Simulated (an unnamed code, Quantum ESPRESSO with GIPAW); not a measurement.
## Solid-state NMR of MgS by GIPAW

Wanted: NMR shieldings and quadrupolar couplings for each site of MgS.

Calculated with Quantum ESPRESSO with GIPAW 8.0dev (patched build); DFT, PBE, plane-wave PAW (pslibrary 1.0.0 recipes), scalar-relativistic, GIPAW; a patched development version of the program.

## (1) Starting point

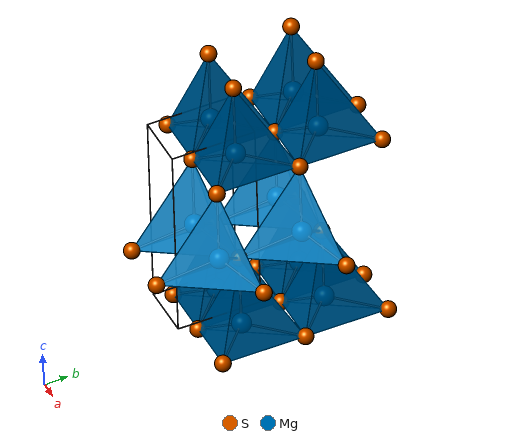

Start, viewed slightly off an axis; sulfur orange, magnesium blue. 2×2×1 cells are drawn. Some periodic images of atoms are drawn too.

The cell is a computed entry of the Materials Project; it need not be the form that is stable at ambient conditions.

This structure had its atoms relaxed beforehand (DFT, PBE, plane-wave PAW (pslibrary 1.0.0 recipes), Quantum ESPRESSO with GIPAW), starting from the database entry, since shieldings follow bond lengths closely.

## (2) Ground state

GIPAW is a response on top of the ground state, so the wavefunctions come first. Their errors pass straight into the induced current, hence the tight threshold. No empty states are asked for: the response is solved without them. The mesh has a spacing of 0.26 Å⁻¹ at most. The PAW files were made with ld1.x from the pslibrary 1.0.0 recipes, with GIPAW reconstruction switched on.

scf.in

```
&control
  calculation = 'scf'
  prefix = 'x'
  outdir = './tmp/'
  pseudo_dir = './'
/
&system
  ibrav = 0
  nat = 4
  ntyp = 2
  ecutwfc = 65
  ecutrho = 390
  nbnd = 16
/
&electrons
  conv_thr = 1.0d-10
  mixing_beta = 0.7
  electron_maxstep = 100
/
ATOMIC_SPECIES
  S 32.060 S.pbe-n-kjpaw_psl.1.0.0-gipaw.UPF
  Mg 24.305 Mg.pbe-spnl-kjpaw_psl.1.0.0-gipaw.UPF
CELL_PARAMETERS angstrom
  4.03462241 0.00000000 0.00000000
  -2.01731120 3.49408550 0.00000000
  0.00000000 0.00000000 6.43229418
ATOMIC_POSITIONS crystal
  S 0.66666667 0.33333333 0.87867060
  S 0.33333333 0.66666667 0.37867060
  Mg 0.33333333 0.66666667 0.99632840
  Mg 0.66666667 0.33333333 0.49632840
K_POINTS automatic
  7 7 4 0 0 0
```

Run with:

```console
$ mpirun -np 2 pw.x -nk 2 -in scf.in > scf.out
```

The log of the run:

```text
using ibrav=0 with symmetry is DISCOURAGED, use correct ibrav instead

     bravais-lattice index     =            0
     lattice parameter (alat)  =       7.6243  a.u.
     unit-cell volume          =     611.9260 (a.u.)^3
     number of atoms/cell      =            4
     number of atomic types    =            2
     number of electrons       =        32.00
     number of Kohn-Sham states=           16
     kinetic-energy cutoff     =      65.0000  Ry
     charge density cutoff     =     390.0000  Ry
     scf convergence threshold =      1.0E-10
     mixing beta               =       0.7000
     number of iterations used =            8  plain     mixing
     Exchange-correlation= SLA-PW-PBX-PBC
                           (   1   4   3   4   0   0   0)
[...]
S                 6.00    32.06000     S ( 1.00)
     Mg               10.00    24.30500     Mg( 1.00)

     12 Sym. Ops. (no inversion) found ( 6 have fractional translation)
[...]
number of k points=    24
[...]
Dense  grid:    79475 G-vectors     FFT dimensions: (  48,  48,  80)

     Smooth grid:    43353 G-vectors     FFT dimensions: (  40,  40,  64)

     Check: negative core charge=   -0.000013

     Initial potential from superposition of free atoms

     starting charge      31.9981, renormalised to      32.0000
     Starting wfcs are   18 randomized atomic wfcs

     Self-consistent Calculation

     iteration #  1     ecut=    65.00 Ry     beta= 0.70
     Davidson diagonalization with overlap
     ethr =  1.00E-02,  avg # of iterations =  2.0

     Threshold (ethr) on eigenvalues was too large:
     Diagonalizing with lowered threshold

     Davidson diagonalization with overlap
     ethr =  9.29E-04,  avg # of iterations =  1.9

     total energy              =    -415.68671301 Ry
     estimated scf accuracy    <       0.28426413 Ry

     iteration #  2     ecut=    65.00 Ry     beta= 0.70
     Davidson diagonalization with overlap
     ethr =  8.88E-04,  avg # of iterations =  4.1

     total energy              =    -415.77906602 Ry
     estimated scf accuracy    <       0.08522031 Ry

     iteration #  3     ecut=    65.00 Ry     beta= 0.70
[...]
total energy              =    -415.79437818 Ry
     estimated scf accuracy    <       0.00148714 Ry

[...]
total energy              =    -415.79530533 Ry
[...]
iteration # 10     ecut=    65.00 Ry     beta= 0.70
     Davidson diagonalization with overlap
     ethr =  2.61E-12,  avg # of iterations =  6.0

     total energy              =    -415.79530533 Ry
     estimated scf accuracy    <          1.0E-09 Ry

     iteration # 11     ecut=    65.00 Ry     beta= 0.70
     Davidson diagonalization with overlap
     ethr =  2.61E-12,  avg # of iterations =  2.0

     End of self-consistent calculation
     [one-electron energies left out]

!    total energy              =    -415.79530533 Ry
     total all-electron energy =     -2398.538080 Ry
     estimated scf accuracy    <          1.5E-11 Ry

     The total energy is the sum of the following terms:
     one-electron contribution =    -231.75009239 Ry
     hartree contribution      =     118.05766521 Ry
     xc contribution           =     -45.53680230 Ry
     ewald contribution        =    -134.37218502 Ry
     one-center paw contrib.   =    -122.19389083 Ry

     convergence has been achieved in  11 iterations
[...]
JOB DONE.
```

It converged in 11 cycles to an estimated accuracy of 1e-11 Ry, on 24 irreducible k-points.

## (3) Magnetic response

The job finds the current that a weak uniform field induces (applied as a long wave, q_gipaw) and the field that this current makes at each nucleus. On atoms with p or d valence electrons much of the paramagnetic part arises close to the nucleus, where the PAW partial waves rebuild the true states. pawproj makes the reconstruction use the PAW data sets' own projectors.

nmr.in

```
&inputgipaw
  job = 'nmr'
  prefix = 'x'
  tmp_dir = './tmp/'
  restart_mode = 'from_scratch'
  verbosity = 'low'
  q_gipaw = 0.01
  spline_ps = .true.
  conv_threshold = 1.0d-14
  use_nmr_macroscopic_shape = .true.
  pawproj(1) = .true.
  pawproj(2) = .true.
/
```

Run with:

```console
$ mpirun -np 2 gipaw.x -nk 2 -in nmr.in > nmr.out
```

The log of the run:

```text
[banner, memory and clock lines left out]
[a note of our patched build left out]

     Parallelizing q-star over 1 images

     IMPORTANT: XC functional enforced from input :
     Exchange-correlation= PBE
                           (   1   4   3   4   0   0   0)
     Any further DFT definition will be discarded
     Please, verify this is what you really want

     Check: negative core charge=   -0.000013
[...]
WARNING: some symmetry operations do not permute x, y and z, so the susceptibility and the shape term are
     wrong: all shieldings move alike (in wurtzite BN nosym gave 13 and 6 ppm more at 3 and 6 points an axis).
     Run pw.x with nosym, and raise the mesh until the susceptibility stays

     alpha_pv=    147.7930 eV

     spline_ps is .false., expect some extrapolation errors

     q-space interpolation up to    78.00 Rydberg

     GIPAW job: nmr
     NMR macroscopic correction: yes
             0.6667          0.0000          0.0000
             0.0000          0.6667          0.0000
             0.0000          0.0000          0.6667
[...]
Computing the magnetic susceptibility     isolve=0    ethr=  0.1000E-13
     Starting from scratch
     k-point #    1 of    12      pool #  1
     cdiaghg: 2 of 30 basis vectors are nearly dependent and left out; further cases are not reported
[...]
cdiaghg: 3 of 40 basis vectors are nearly dependent and left out; further cases are not reported
     cdiaghg: 3 of 40 basis vectors are nearly dependent and left out; further cases are not reported
[...]
c_bands: false levels (1) at k point 4 of this pool; their vectors are replaced
[...]
End of magnetic susceptibility calculation

     f-sum rule (1st term):
           -25.6479          0.0000          0.0000
             0.0000        -25.6479          0.0000
             0.0000         -0.0000        -25.6437

     f-sum rule (2nd term):
            -0.5162          0.0000          0.0000
             0.0000         -0.5162         -0.0000
             0.0000          0.0000         -0.5159

     f-sum rule (should be   -26.1589):
           -26.1641          0.0000          0.0000
             0.0000        -26.1641         -0.0000
             0.0000         -0.0000        -26.1597

[... susceptibilities left out ...]
     Contributions to the NMR chemical shifts: -------------------------------

     Macroscopic shape contribution in ppm:                    8.22
             9.7978         -0.0000         -0.0000
            -0.0000          9.7978         -0.0000
            -0.0000         -0.0000          5.0662

     Core contribution in ppm:

     Atom  1  S   pos: (  0.500000  0.288675  1.400842)  core sigma:         979.79
     Atom  2  S   pos: ( -0.000000  0.577350  0.603705)  core sigma:         979.79
     Atom  3  Mg  pos: ( -0.000000  0.577350  1.588421)  core sigma:         412.82
     Atom  4  Mg  pos: (  0.500000  0.288675  0.791284)  core sigma:         412.82

     Bare contribution in ppm:

     Atom  1  S   pos: (  0.500000  0.288675  1.400842)  bare sigma:          46.72
[...]
Atom  2  S   pos: ( -0.000000  0.577350  0.603705)  bare sigma:          46.72
[...]
Atom  3  Mg  pos: ( -0.000000  0.577350  1.588421)  bare sigma:          92.06
[...]
Atom  4  Mg  pos: (  0.500000  0.288675  0.791284)  bare sigma:          92.06
[...]
Diamagnetic contribution in ppm:

     Atom  1  S   pos: (  0.500000  0.288675  1.400842)  dia sigma:          -5.25
[...]
Atom  2  S   pos: ( -0.000000  0.577350  0.603705)  dia sigma:          -5.25
[...]
Atom  3  Mg  pos: ( -0.000000  0.577350  1.588421)  dia sigma:         168.08
[...]
Atom  4  Mg  pos: (  0.500000  0.288675  0.791284)  dia sigma:         168.08
[...]
Paramagnetic contribution in ppm:

     Atom  1  S   pos: (  0.500000  0.288675  1.400842)  para sigma:        -446.90
[...]
Atom  2  S   pos: ( -0.000000  0.577350  0.603705)  para sigma:        -446.90
[...]
Atom  3  Mg  pos: ( -0.000000  0.577350  1.588421)  para sigma:         174.68
[...]
Atom  4  Mg  pos: (  0.500000  0.288675  0.791284)  para sigma:         174.68
[...]
Paramagnetic US occ-occ contribution in ppm:

     Atom  1  S   pos: (  0.500000  0.288675  1.400842)  para_oo sigma:          -3.46
[...]
Atom  2  S   pos: ( -0.000000  0.577350  0.603705)  para_oo sigma:          -3.46
[...]
Atom  3  Mg  pos: ( -0.000000  0.577350  1.588421)  para_oo sigma:          -0.98
[...]
Atom  4  Mg  pos: (  0.500000  0.288675  0.791284)  para_oo sigma:          -0.98
[...]
Paramagnetic US L_R Q_R contribution in ppm:

     Atom  1  S   pos: (  0.500000  0.288675  1.400842)  para_lq sigma:         115.01
[...]
Atom  2  S   pos: ( -0.000000  0.577350  0.603705)  para_lq sigma:         115.01
[...]
Atom  3  Mg  pos: ( -0.000000  0.577350  1.588421)  para_lq sigma:        -357.02
[...]
Atom  4  Mg  pos: (  0.500000  0.288675  0.791284)  para_lq sigma:        -357.02
[...]
Total NMR chemical shifts in ppm: ---------------------------------------
     (adopting the Simpson convention for anisotropy and asymmetry)-----------

     Atom  1  S   pos: (  0.500000  0.288675  1.400842)  Total sigma:         694.14
           691.9939          0.0000         -0.0000
             0.0000        691.9939          0.0000
            -0.0000          0.0000        698.4418

     S       1    anisotropy:      6.45    eta:    0.0000
[...]
Atom  2  S   pos: ( -0.000000  0.577350  0.603705)  Total sigma:         694.14
[... its tensor is left out ...]
     Atom  3  Mg  pos: ( -0.000000  0.577350  1.588421)  Total sigma:         497.85
           502.7148          0.0000         -0.0000
             0.0000        502.7148          0.0000
             0.0000         -0.0000        488.1205

     Mg      3    anisotropy:    -14.59    eta:    0.0000
[...]
Atom  4  Mg  pos: (  0.500000  0.288675  0.791284)  Total sigma:         497.85
[... its tensor is left out ...]
```

The f-sum rule is met to 0.0052 of 26.2 (0.02 %). Converged shieldings require that this miss be small, but a small miss does not prove them. gipaw.x warns that with these symmetry operations the susceptibility and the shape term are unreliable; the other terms are not touched.

From the symmetric part of each tensor, with principal values σ11 ≤ σ22 ≤ σ33: σ_iso is their mean, the span is σ33 − σ11 and the skew 3(σ_iso − σ22)/span. (gipaw.x prints an anisotropy in another convention.)

```tsv
site	atom no.	atoms in cell	σ_iso (ppm)	span (ppm)	skew
S	1	2	685.9	11.2	1.00
Mg	3	2	489.6	9.9	-1.00
```

The printed totals hold a macroscopic shape term of 8.2 ppm, which is taken off the shieldings here and below (some reference lines add a sphere's term back, as they say). It is the term of a spherical sample, from the valence susceptibility, a rough estimate, since the susceptibility converges slowly and lacks part of the PAW terms, above all in hexagonal and trigonal cells. Differences within the crystal don't depend on it, but shieldings of different compounds can't be compared to better than a few ppm without it.

An axis of order three or more runs through S and Mg, so two principal values coincide and the skew is ±1. In this run the largest span is that of S (site symmetry 3m), with principal values 682.2, 682.2 and 693.4 ppm.

How the isotropic values are made up (ppm). The core part is that of the free atom's core; bare is the current of the smooth valence states; the last two are what the PAW spheres add to the diamagnetic and the paramagnetic current:

```tsv
site	core	bare	reconstruction, dia	reconstruction, para
S	979.8	46.7	-5.2	-335.3
Mg	412.8	92.1	168.1	-183.3
```

## (4) Quadrupolar couplings

25Mg and 33S have a quadrupole moment, which couples to the field gradient and broadens the lines. The gradient is a property of the ground-state density and needs no response; it is taken from a second code that counts the whole PAW charge. C_Q = eQV_zz/h, with Q = 0.1994 barn for 25Mg, -0.0694 barn for 33S.

This step: DFT, PBE, plane-wave PAW, default files (PAW set soft_2), scalar-relativistic, field gradients (unnamed code), on the same atoms.

input.yaml

```yaml
crystal:
  lattice:
    - [4.0346224068, 0.0, 0.0]
    - [-2.0173112034, 3.494085499, 0.0]
    - [0.0, 0.0, 6.43229418]
  atoms:
    - { symbol: S, position: [0.66666667, 0.33333333, 0.8786706017] }
    - { symbol: S, position: [0.33333333, 0.66666667, 0.3786706017] }
    - { symbol: Mg, position: [0.33333333, 0.66666667, 0.9963283983] }
    - { symbol: Mg, position: [0.66666667, 0.33333333, 0.4963283983] }
kpoints:
  mp_grid: { grid: [7, 7, 4] }
scf:
  occupations: { method: fixed }
hamiltonian:
  xc: pbe
output:
  forces: false
  stress: false
  efg: { quadrupole_moments_barn: { S: -0.0694, Mg: 0.1994 } }
```

Run with:

```console
$ dft run input.yaml --threads 2 --pin off --max-ram 4096MiB --backend cpu --events-out ev --progress --plain --runs-dir out
```

The log of the run:

```text
[... set-up, SCF cycles and energies left out ...]
--- PAW observables at the nuclei: V_zz in 10²¹ V/m², potentials from the cell's mean, atoms counted from 1 ---
  atom   1  S  V_zz =    -0.241156   η = 0.0000   by run symmetry: allowed   C_q = +0.4047 MHz
  atom   2  S  V_zz =    -0.241156   η = 0.0000   by run symmetry: allowed   C_q = +0.4047 MHz
  atom   3  Mg V_zz =    +0.186360   η = 0.0000   by run symmetry: allowed   C_q = +0.8985 MHz
  atom   4  Mg V_zz =    +0.186360   η = 0.0000   by run symmetry: allowed   C_q = +0.8985 MHz
[the lines on potentials at the nuclei are left out]
```

Elapsed: 1.7 s, on 2 threads; peak memory 0.34 GiB; 3.2 s of CPU time.

gipaw.x (job efg) gives them too; on PAW files it lacks the augmentation charge of neighbouring atoms. V_zz in 10²¹ V/m²:

```tsv
site	unnamed code	gipaw.x	η_Q, first	η_Q, second
S	-0.241	-0.260	0.00	0.00
Mg	0.186	0.189	0.00	0.00
```

Gradients over 0.05 agree within 8 %.

Among nuclei of half-integer spin the second-order effect is largest for 25Mg on Mg (spin 5/2, C_Q 0.90 MHz): at 9.4 T it moves the centre of gravity of the MAS line by -8.1 ppm from δ_iso, and by a quarter of that at twice the field, by δ_Q = −(3/40)(C_Q/ν0)²(1 + η²/3)[I(I+1) − 3/4]/[I²(2I−1)²] × 10⁶ ppm with ν0 = 24.5 MHz.

## (5) Sites, surroundings and shifts

Covalently bonded atoms count as neighbours within 1.18 times the sum of their radii. Otherwise a cation's neighbours lie within 1.2 times its shortest bond (1.3 for large cations, each anion's radius taken off where they differ), and an anion's are the cations that count it.

```tsv
site	atom no.	atoms in cell	surroundings	bonds (Å)	σ_iso (ppm)	C_Q (MHz)	η_Q
S	1	2	bound to Mg4	2.45 to 2.46	685.9	0.40	0.00
Mg	3	2	MgS4	2.45 to 2.46	489.6	0.90	0.00
```

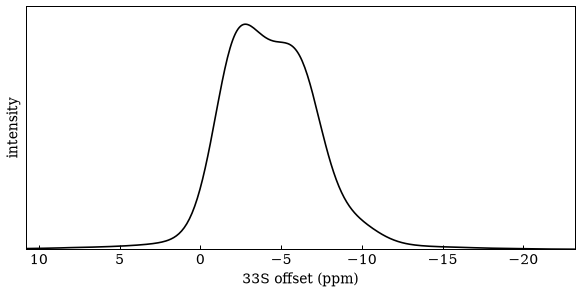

Simulated spectrum: 33S fast MAS, 9.4 T (30.8 MHz), central transition to second order, lines broadened by 3 ppm; the axis counts ppm from the isotropic position of S, as −Δσ; rigid lattice, with dipolar and J couplings and satellite transitions left out. Most prominent maxima (ppm: height): -2.8: 1.00.

## (6) Result

Each row names what was changed: the structure as given shows what the relaxation did; another functional shows how far the paramagnetic term hangs on the exchange-correlation form.

Changes of σ_iso (ppm) against the run above (PBE, cutoffs 65 and 390 Ry, mesh 7×7×4).

```tsv
run	f-sum miss	S	Mg
structure as given	0.0051	+0.0	+0.1
BLYP	0.0044	+3.7	-4.4
revPBE	0.0043	+21.6	+6.7
```

The largest move is +21.6 ppm, on S, from revPBE.

## (7) Results

| Quantity | Value |
| --- | --- |
| 25Mg shielding without shape term | 489.6 ppm |
| 25Mg size of C_Q | 0.90 MHz |
| 33S shielding without shape term | 685.9 ppm |
| 33S size of C_Q | 0.40 MHz |

**Reading.** 25Mg has one site (MgS4), with isotropic shielding 489.6 ppm (shape term left out) and C_Q 0.90 MHz. A shift needs a reference, δ = σ_ref − σ, fixed on measured compounds; for 25Mg of this kind at this level too few were at hand, or they scattered too widely about a line, so none is given. A finer mesh and a higher cutoff were not carried through on these files. The largest change with the functional is 21.6 ppm in absolute shielding; part of that drops out once each functional has its own reference line. This build of gipaw.x prints that it is not audited and that its numbers are no references by themselves. It also reports spline_ps as false although the input sets it; why was not traced.

[Banner, clock, file and message-heading lines were taken out of the pw.x and gipaw.x logs.]

[Logs are printed without paths, hosts, clocks, repeated set-up lines and the standing remarks that a program may print on its own settings, such as how far it seeks lower states.]

[Hosts, paths, dates, database ids (printed as entryN), source tags and the programs' standing remarks are cut or masked in the printed files.]

[Where no reference line passes its bar on scatter, no shift is given, so a measured shift of this compound may stand uncompared.]
